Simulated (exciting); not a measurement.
# Al K-edge absorption of AlCl3, all-electron BSE

Wanted: the near-edge spectrum and the bound core excitons at the Al K edge of AlCl3.

Method: X-ray absorption, core-level Bethe-Salpeter equation, exchange and statically screened direct term, Tamm-Dancoff, all-electron LAPW+lo LDA, in exciting sodium.

### 1. The starting structure

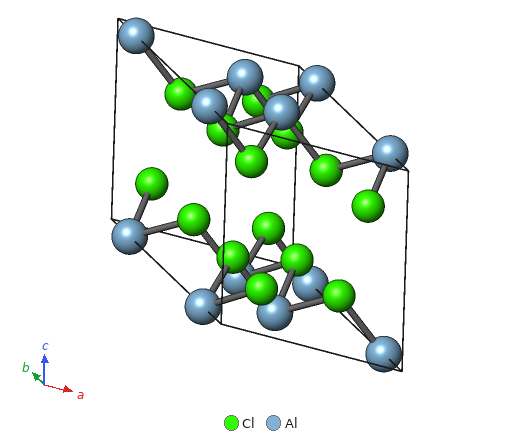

The cell as given, slightly off an axis (chlorine green, aluminium light blue). This picture shows the conventional cell, with its axes. Some periodic images of atoms are drawn too.

Structure file:

```xyz
8
Lattice="2.9570 -5.1170 0.0000 2.9570 5.1170 0.0000 -1.9253 0.0000 5.8388" Properties=species:S:1:pos:R:3 pbc="T T T"
Cl    3.1546    0.0000    4.5174
Cl    0.8340    0.0000    1.3213
Cl   -0.0247   -1.8287    4.5262
Cl    4.0133   -1.8287    1.3126
Cl    4.0133    1.8287    1.3126
Cl   -0.0247    1.8287    4.5262
Al    2.9570    3.4161    0.0000
Al    2.9570   -3.4161    0.0000
```

Differences between curves are given as r.m.s. difference over r.m.s. height.

### 2. Ground state

The species files are the program's own, with muffin-tin radii set in the input.

Input file input.xml:

```
<input>
  <title>AlCl3</title>
  <structure speciespath="." autormt="false" epslat="1.0e-5">
    <crystal>
      <basevect>5.5879201495 -9.6697285779 0.0000000000</basevect>
      <basevect>5.5879201495 9.6697285779 0.0000000000</basevect>
      <basevect>-3.6383484441 0.0000000000 11.0336388388</basevect>
    </crystal>
    <species speciesfile="Cl.xml" rmt="1.994">
      <atom coord="0.7853000000 0.7853000000 0.7737000000"/>
      <atom coord="0.2147000000 0.2147000000 0.2263000000"/>
      <atom coord="0.4268900000 0.0695100000 0.7752000000"/>
      <atom coord="0.9304900000 0.5731100000 0.2248000000"/>
      <atom coord="0.5731100000 0.9304900000 0.2248000000"/>
      <atom coord="0.0695100000 0.4268900000 0.7752000000"/>
    </species>
    <species speciesfile="Al.xml" rmt="2.240">
      <atom coord="0.1662000000 0.8338000000 0.0000000000"/>
      <atom coord="0.8338000000 0.1662000000 0.0000000000"/>
    </species>
  </structure>
  <groundstate do="fromscratch" xctype="LDA_PW" ngridk="3 3 3" rgkmax="6.5" gmaxvr="14" nempty="8" swidth="0.001" maxscl="100" epsengy="1e-5"/>
</input>
```

On the command line:

```sh
$ OMP_NUM_THREADS=1 mpirun -n 4 exciting
```

Numbers of over 12 decimals in the logs are rounded to 6 here.

The program printed:

```text
EXCITING SODIUM started
********************************************************************************
* Ground-state run starting from atomic densities                              *
********************************************************************************
+ Starting initialization                                                      +
[... lattice and species ...]
 Spin treatment                             :    spin-unpolarised
 Number of Bravais lattice symmetries       :       4
[...]
valence-band maximum at    4      0.6667  0.3333  0.0000
     conduction-band minimum at    1      0.0000  0.0000  0.0000
+ Self-consistent loop stopped                                                 +
 STATE.OUT is written
********************************************************************************
* Groundstate module stopped                                                   *
********************************************************************************
 Total time spent (seconds)                 :        74.23
| EXCITING SODIUM stopped                                                      =
[key lines of the parts left out:]
Total energy                               :     -3245.50009316
Fermi energy                               :         0.11371655
```

It took 75 s on 4 MPI ranks of Arm Neoverse V1, shared host.

The mesh shows a gap of 5.25 eV. Core levels (Dirac, from the valence top):

```csv
atom,level,energy (eV)
Cl,1s1/2,-2733.3
Cl,2s1/2,-243.4
Cl,2p1/2,-184.4
Cl,2p3/2,-182.7
Al,1s1/2,-1498.0
Al,2s1/2,-101.2
```

### 3. A richer basis for the empty states

Each species file gets more local orbitals, built from u and its energy derivative at 0.15 Ha and u at 0.9 Ha.

input.xml is that of step 2.

Input file SPECIES.xml, added lines:

```
<lo l="L">  <!-- L = 0, 1, 2 -->
  <wf matchingOrder="0" trialEnergy="0.1500" searchE="false"/>
  <wf matchingOrder="1" trialEnergy="0.1500" searchE="false"/>
  <wf matchingOrder="0" trialEnergy="0.9000" searchE="false"/>
</lo>
```

On the command line:

```sh
$ OMP_NUM_THREADS=1 mpirun -n 4 exciting
```

The program printed:

```text
EXCITING SODIUM started
********************************************************************************
* Ground-state run starting from atomic densities                              *
********************************************************************************
+ Starting initialization                                                      +
[... lattice and species ...]
 Spin treatment                             :    spin-unpolarised
 Number of Bravais lattice symmetries       :       4
[...]
valence-band maximum at    4      0.6667  0.3333  0.0000
     conduction-band minimum at    1      0.0000  0.0000  0.0000
+ Self-consistent loop stopped                                                 +
 STATE.OUT is written
********************************************************************************
* Groundstate module stopped                                                   *
********************************************************************************
 Total time spent (seconds)                 :        77.80
| EXCITING SODIUM stopped                                                      =
[key lines of the parts left out:]
Total energy                               :     -3245.50243140
Fermi energy                               :         0.11419695
```

The job ended after 80 s (4 MPI ranks).

Against the first ground state the total energy moves by -8 meV an atom and the gap by -0.01 eV.

### 4. Screening, kernels and BSE for Al atom 7

The absorber has 6 Cl at 2.31 Å (octahedral, site symmetry 2).

input.xml, as its differences from that of step 3:

```diff
@@ -21,3 +21,20 @@
   </structure>
-  <groundstate do="fromscratch" xctype="LDA_PW" ngridk="3 3 3" rgkmax="6.5" gmaxvr="14" nempty="8" swidth="0.001" maxscl="100" epsengy="1e-5"/>
+  <groundstate do="skip" xctype="LDA_PW" ngridk="3 3 3" rgkmax="6.5" gmaxvr="14" nempty="8" swidth="0.001" maxscl="100" epsengy="1e-5"/>
+  <xs xstype="BSE" ngridk="3 3 2" ngridq="3 3 2" vkloff="0.097 0.273 0.493" rgkmax="6.5" nempty="62" gqmax="3" lmaxapwwf="5" lmaxemat="2" broad="0.01654" tevout="true">
+    <energywindow intv="54.802 56.419" points="440"/>
+    <screening screentype="full" nempty="99"/>
+    <BSE xas="true" xasspecies="2" xasatom="1" xasedge="K" bsetype="singlet" nstlxas="1 58"/>
+    <qpointset>
+      <qpoint>0 0 0</qpoint>
+    </qpointset>
+    <plan>
+      <doonly task="xsgeneigvec"/>
+      <doonly task="writepmatxs"/>
+      <doonly task="scrgeneigvec"/>
+      <doonly task="scrwritepmat"/>
+      <doonly task="screen"/>
+      <doonly task="scrcoulint"/>
+      <doonly task="exccoulint"/>
+    </plan>
+  </xs>
 </input>
```

Input file input.xml for the last start (plan only):

```
  <plan>
    <doonly task="bse"/>
  </plan>
```

On the command line:

```sh
$ OMP_NUM_THREADS=1 mpirun -n 4 exciting
$ OMP_NUM_THREADS=4 exciting
```

The program printed:

```text
| EXCITING SODIUM started for task xsgeneigvec ( 301)                          =
One-shot GS runs for BSE calculations
One-shot GS runs for k+qmt/2 grids
Info(xsgeneigvec): Generating eigenvectors for Q-point      1
Info(xsgeneigvec): Generation of eigenvectors finished
| EXCITING SODIUM started for task writepmatxs ( 320)                          =
Info(writepmatxs): Momentum matrix elements finished
| EXCITING SODIUM started for task scrgeneigvec ( 401)                         =
One-shot GS runs for BSE calculations
One-shot GS runs for k+qmt/2 grids
[...]
Info(setup_bse_block): Setting up RR part of hamiltonian
Info(setup_bse_block): Singlet spin state
Info(bse): Diagonalizing RR Hamiltonian (TDA)
Info(bse): Invoking Lapack routine ZHEEVR
      2088 eigen solutions found in the interval:
         i1=       1 i2=    2088
Info(bse): Writing excition energies and oscillator strengths to text file.
Info(makespectrum_dist): Making spectrum using formula for coupling with time reversed AR basis.
Info(makespectrum_dist): Using formalism for vanishing momentum transfer.
Info(writederived): Writing quantities derived from the macroscopic dielectric function.
Info(bselauncher): Spectrum finished for iqmt=  1
Info(bselauncher): All done for BSE type singlet
```

It took 21 min on 4 MPI ranks.

Wall time by task: xsgeneigvec 9.9 s, writepmatxs 7.4 s, scrgeneigvec 9.7 s, scrwritepmat 6 s, screen 3.5 min, scrcoulint 4.2 min, exccoulint 12 min, bse 6.5 s.

The Al K spectrum of Al atom 7 (energy from the Kohn–Sham onset, core level to the lowest empty state found on the meshes used, 1503.23 eV; the ground-state mesh sets it, and the shifted mesh has its lowest transition 0.05 eV above it; Im ε scaled to the maximum of the singlet run; cut below the end of the band set):

```csv
E (eV),isotropic,ε ∥ x,ε ∥ y,ε ∥ z
-4.0,0.03,0.03,0.03,0.03
-3.0,0.05,0.05,0.05,0.05
-2.0,0.15,0.16,0.16,0.14
-1.0,0.76,0.70,0.68,0.91
0.0,0.54,0.60,0.60,0.42
1.0,0.15,0.15,0.15,0.15
2.0,0.13,0.12,0.14,0.14
3.0,0.09,0.09,0.09,0.10
4.0,0.07,0.08,0.07,0.06
5.0,0.07,0.07,0.07,0.06
6.0,0.07,0.06,0.07,0.07
7.0,0.07,0.06,0.06,0.08
8.0,0.07,0.07,0.07,0.07
9.0,0.10,0.10,0.13,0.08
10.0,0.09,0.09,0.09,0.09
11.0,0.10,0.11,0.10,0.10
12.0,0.09,0.10,0.09,0.09
13.0,0.09,0.08,0.09,0.12
14.0,0.09,0.09,0.09,0.08
15.0,0.06,0.06,0.07,0.06
```

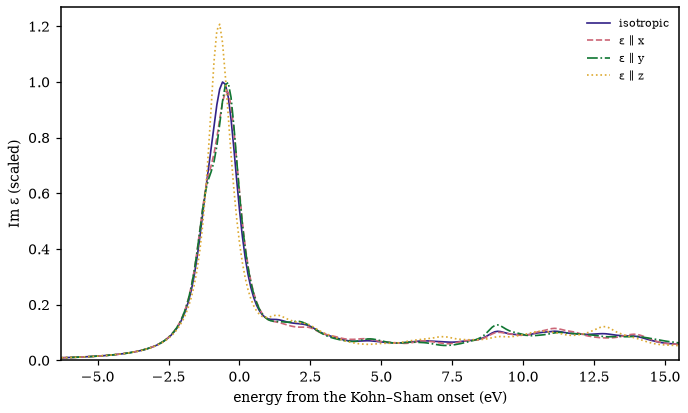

The Al K edge of Al atom 7.

Maxima (height): -0.6 eV (1.00) and 11.1 eV (0.10).

The Hamiltonian has 2088 rows. The lowest groups of eigenvalues and the brightest ones, on the scale above (the program counts from the shifted mesh's onset, 0.05 eV higher). Core spinors bring spin-forbidden partners, so dark means forbidden by spin or by symmetry, and the shifted mesh splits states that symmetry would keep together:

```csv
energy (eV),states within 10 meV,relative strength
-4.090,2,dark
-1.188,2,0.37
-1.177,2,0.39
-0.931,2,0.0018
-0.773,2,1.00
-0.681,2,0.29
-0.496,2,0.17
-0.352,4,0.61
-0.320,2,0.16
```

### 5. Independent particles

input.xml, as its differences from that of step 4:

```diff
@@ -25,3 +25,3 @@
     <screening screentype="full" nempty="99"/>
-    <BSE xas="true" xasspecies="2" xasatom="1" xasedge="K" bsetype="singlet" nstlxas="1 58"/>
+    <BSE xas="true" xasspecies="2" xasatom="1" xasedge="K" bsetype="IP" nstlxas="1 58"/>
     <qpointset>
@@ -30,9 +30,3 @@
     <plan>
-      <doonly task="xsgeneigvec"/>
-      <doonly task="writepmatxs"/>
-      <doonly task="scrgeneigvec"/>
-      <doonly task="scrwritepmat"/>
-      <doonly task="screen"/>
-      <doonly task="scrcoulint"/>
-      <doonly task="exccoulint"/>
+      <doonly task="bse"/>
     </plan>
```

On the command line:

```sh
$ OMP_NUM_THREADS=4 exciting
```

The program printed:

```text
| EXCITING SODIUM started for task bse ( 445)                                  =
Info(bselauncher): Init time:    0.600701
Info(bselauncher): Setting up and diagonalizing BSE Hamiltonian.
Info(bselauncher): Using momentum transfer vectors from list :   1 to  1
Info(bselauncher): Distributing qmt-points over   1 processes.
Info(bselauncher): BSE type: IP
Info(bselauncher): Momentum transfer list index: iqmt=  1
Info(bselauncher): Momentum transfer: vqmtl=   0.000   0.000   0.000
Info(bse): Inspecting occupations...
Info(setranges_modxs): Number of non-reduced k-points:       18
[...]
highest unoccupied state:  88
  Opening gap with a scissor of:      0.000/H      0.000/eV
Info(select_transitions): Number of participating transitions:    2088
Info(bse): Selecting transitions...
Info(bse):bsegap (eV):  1503.288864
Info(bse): IP requested, nothing much to do
Info(bse): Writing excition energies and oscillator strengths to text file.
Info(makespectrum_dist): Making spectrum using formula for coupling with time reversed AR basis.
Info(makespectrum_dist): Using formalism for vanishing momentum transfer.
Info(writederived): Writing quantities derived from the macroscopic dielectric function.
Info(bselauncher): Spectrum finished for iqmt=  1
Info(bselauncher): All done for BSE type IP
```

The job ended after 1.5 s (4 threads).

Maxima (height): 3.7 eV (0.39) and 15.2 eV (0.17). The spectrum differs from the singlet run by 103 % r.m.s. Moving the earlier curve by +4.1 eV leaves 51 %. The highest maximum lies at 3.7 eV (0.39), against -0.6 eV (1.00).

### 6. Exchange alone

input.xml, as its differences from that of step 5:

```diff
@@ -25,3 +25,3 @@
     <screening screentype="full" nempty="99"/>
-    <BSE xas="true" xasspecies="2" xasatom="1" xasedge="K" bsetype="IP" nstlxas="1 58"/>
+    <BSE xas="true" xasspecies="2" xasatom="1" xasedge="K" bsetype="RPA" nstlxas="1 58"/>
     <qpointset>
```

On the command line:

```sh
$ OMP_NUM_THREADS=4 exciting
```

The program printed:

```text
| EXCITING SODIUM started for task bse ( 445)                                  =
Info(bselauncher): Init time:    0.596497
Info(bselauncher): Setting up and diagonalizing BSE Hamiltonian.
Info(bselauncher): Using momentum transfer vectors from list :   1 to  1
Info(bselauncher): Distributing qmt-points over   1 processes.
Info(bselauncher): BSE type: RPA
Info(bselauncher): Momentum transfer list index: iqmt=  1
Info(bselauncher): Momentum transfer: vqmtl=   0.000   0.000   0.000
Info(bse): Inspecting occupations...
Info(setranges_modxs): Number of non-reduced k-points:       18
[...]
Info(setup_bse_block): Setting up RR part of hamiltonian
Info(setup_bse_block): Using RPA approximation
Info(bse): Diagonalizing RR Hamiltonian (TDA)
Info(bse): Invoking Lapack routine ZHEEVR
      2088 eigen solutions found in the interval:
         i1=       1 i2=    2088
Info(bse): Writing excition energies and oscillator strengths to text file.
Info(makespectrum_dist): Making spectrum using formula for coupling with time reversed AR basis.
Info(makespectrum_dist): Using formalism for vanishing momentum transfer.
Info(writederived): Writing quantities derived from the macroscopic dielectric function.
Info(bselauncher): Spectrum finished for iqmt=  1
Info(bselauncher): All done for BSE type RPA
```

The job ended after 7.5 s (4 threads).

Maxima (height): 3.7 eV (0.39) and 15.2 eV (0.17). The spectrum is that of the independent-particle run within 1 %.

### 7. Direct term alone

input.xml, as its differences from that of step 6:

```diff
@@ -25,3 +25,3 @@
     <screening screentype="full" nempty="99"/>
-    <BSE xas="true" xasspecies="2" xasatom="1" xasedge="K" bsetype="RPA" nstlxas="1 58"/>
+    <BSE xas="true" xasspecies="2" xasatom="1" xasedge="K" bsetype="triplet" nstlxas="1 58"/>
     <qpointset>
```

On the command line:

```sh
$ OMP_NUM_THREADS=4 exciting
```

The program printed:

```text
| EXCITING SODIUM started for task bse ( 445)                                  =
Info(bselauncher): Init time:    0.574312
Info(bselauncher): Setting up and diagonalizing BSE Hamiltonian.
Info(bselauncher): Using momentum transfer vectors from list :   1 to  1
Info(bselauncher): Distributing qmt-points over   1 processes.
Info(bselauncher): BSE type: triplet
Info(bselauncher): Momentum transfer list index: iqmt=  1
Info(bselauncher): Momentum transfer: vqmtl=   0.000   0.000   0.000
Info(bse): Inspecting occupations...
[...]
Info(setup_bse_block): Setting up RR part of hamiltonian
Info(setup_bse_block): Triplet spin state
Info(bse): Diagonalizing RR Hamiltonian (TDA)
Info(bse): Invoking Lapack routine ZHEEVR
      2088 eigen solutions found in the interval:
         i1=       1 i2=    2088
Info(bse): Writing excition energies and oscillator strengths to text file.
Info(makespectrum_dist): Making spectrum using formula for coupling with time reversed AR basis.
Info(makespectrum_dist): Using formalism for vanishing momentum transfer.
Info(writederived): Writing quantities derived from the macroscopic dielectric function.
Info(bselauncher): Spectrum finished for iqmt=  1
Info(bselauncher): All done for BSE type triplet
```

It took 7.5 s on 4 threads.

Maxima (height): -0.6 eV (1.00) and 11.1 eV (0.10). The spectrum differs from the singlet run by 1 % r.m.s.

### 8. Local-field cutoff

Changed against the first singlet run: cutoff of the screened term (bohr⁻¹) from 3 to 4.

input.xml, as its differences from that of step 7:

```diff
@@ -22,6 +22,6 @@
   <groundstate do="skip" xctype="LDA_PW" ngridk="3 3 3" rgkmax="6.5" gmaxvr="14" nempty="8" swidth="0.001" maxscl="100" epsengy="1e-5"/>
-  <xs xstype="BSE" ngridk="3 3 2" ngridq="3 3 2" vkloff="0.097 0.273 0.493" rgkmax="6.5" nempty="62" gqmax="3" lmaxapwwf="5" lmaxemat="2" broad="0.01654" tevout="true">
+  <xs xstype="BSE" ngridk="3 3 2" ngridq="3 3 2" vkloff="0.097 0.273 0.493" rgkmax="6.5" nempty="62" gqmax="4" lmaxapwwf="5" lmaxemat="2" broad="0.01654" tevout="true">
     <energywindow intv="54.802 56.419" points="440"/>
     <screening screentype="full" nempty="99"/>
-    <BSE xas="true" xasspecies="2" xasatom="1" xasedge="K" bsetype="triplet" nstlxas="1 58"/>
+    <BSE xas="true" xasspecies="2" xasatom="1" xasedge="K" bsetype="singlet" nstlxas="1 58"/>
     <qpointset>
@@ -30,3 +30,5 @@
     <plan>
-      <doonly task="bse"/>
+      <doonly task="xsgeneigvec"/>
+      <doonly task="screen"/>
+      <doonly task="scrcoulint"/>
     </plan>
```

Input file input.xml for the exchange start (cutoff and plan only):

```
  gqmax="3"
  <plan>
    <doonly task="exccoulint"/>
  </plan>
```

On the command line:

```sh
$ OMP_NUM_THREADS=1 mpirun -n 4 exciting
$ OMP_NUM_THREADS=1 mpirun -n 4 exciting
```

The program printed:

```text
| EXCITING SODIUM started for task xsgeneigvec ( 301)                          =
One-shot GS runs for BSE calculations
One-shot GS runs for k+qmt/2 grids
Info(xsgeneigvec): Generating eigenvectors for Q-point      1
Info(xsgeneigvec): Generation of eigenvectors finished
| EXCITING SODIUM started for task screen ( 430)                               =
Info(screenlauncher): Calculating screening for unshifted q-grid.
Info(screenlauncher): Number of q points:       8
Info(screenlauncher): lowest (partially)  unoccupied state:     31
Info(screenlauncher): highest (partially) occupied state  :     30
Info(screenlauncher): number of occupied states considered:   30
Info(screenlauncher): number of unoccupied states considered:  100
Info(screenlauncher): Starting loop over q-points
Info(screenlauncher): Screening for unshifted q-grid finished
Info(screenlauncher): Screening finished
| EXCITING SODIUM started for task scrcoulint ( 440)                           =
Info(scrcoulintlauncher): Setting up screened Coulomb interaction matrix W.
Info(scrcoulintlauncher): Using momentum transfer vectors from list :   1 to  1
Info(scrcoulintlauncher): Calculating screened Coulomb interaction matrix W
Info(scrcoulintlauncher): Momentum transfer list index: iqmt=  1
Info(scrcoulintlauncher): Momentum transfer: vqmtl=   0.000   0.000   0.000
Info(scrcoulintlauncher): Calculating RR block of W
Info(scrcoulint): Inspecting occupations...
Info(setranges_modxs): Number of non-reduced k-points:       18
Info(setranges_modxs): Number of states considered:       93
Info(setranges_modxs): Number of (partially) occupied states:        4
Info(setranges_modxs): Highest (partially) occupied states:       30
Info(setranges_modxs): Number of (partially) unoccupied states:       63
Info(setranges_modxs): Lowest (partially) unoccupied states:       31
Info(scrcoulint): Selecting transitions...
Info(select_transitions): Inspecting transitions in the  band interval:
  lowest occupied state:   1
  highest occupied state:   2
  lowest unoccupied state:  31
  highest unoccupied state:  88
  Opening gap with a scissor of:      0.000/H      0.000/eV
Info(select_transitions): Number of participating transitions:    2088
Info(scrcoulint): Size of file SCCLI will be about     0.034287 GB
Info(scrcoulint): Using q-grid
Info(scrcoulint): Number of reduced q-points:      8
Info(scrcoulint): Number of non-reduced q-points:     18
Info(scrcoulint): Calculating W(G1,G2,qr) fourier coefficients
Info(scrcoulint): Calculating W matrix elements
Info(scrcoulintlauncher): Screened coulomb interaction finished for iqmt=   1
| EXCITING SODIUM started for task exccoulint ( 441)                           =
Info(exccoulintlauncher): Setting up exchange interaction matrix V.
Info(exccoulintlauncher): Using momentum transfer vectors from list :   1 to  1
Info(exccoulintlauncher):Calculating exchange interaction matrix V
Info(exccoulintlauncher): Momentum transfer list index: iqmt=  1
Info(exccoulintlauncher): Momentum transfer: vqmtl=   0.000   0.000   0.000
Info(exccoulintlauncher): Calculating RR block of V
Info(exccoulint): Inspecting occupations...
Info(setranges_modxs): Number of non-reduced k-points:       18
Info(setranges_modxs): Number of states considered:       93
Info(setranges_modxs): Number of (partially) occupied states:        4
Info(setranges_modxs): Highest (partially) occupied states:       30
Info(setranges_modxs): Number of (partially) unoccupied states:       63
Info(setranges_modxs): Lowest (partially) unoccupied states:       31
Info(exccoulint): Selecting transitions...
Info(select_transitions): Inspecting transitions in the  band interval:
  lowest occupied state:   1
  highest occupied state:   2
  lowest unoccupied state:  31
  highest unoccupied state:  88
  Opening gap with a scissor of:      0.000/H      0.000/eV
Info(select_transitions): Number of participating transitions:    2088
Info(exccoulint): Size of file EXCLI will be about     0.034287 GB
```

Run time: 26 min. Hardware: 4 MPI ranks.

The run was cut off at its time limit.

(Part 1 of 2 ends here.)

[Banner, clock and machine lines of the logs are left out without a mark of their own.]

[Logs are printed without paths, hosts, clocks, repeated set-up lines and the standing remarks that a program may print on its own settings, such as how far it seeks lower states.]

[Hosts, paths, dates, database ids (printed as entryN), source tags and the programs' standing remarks are cut or masked in the printed files.]
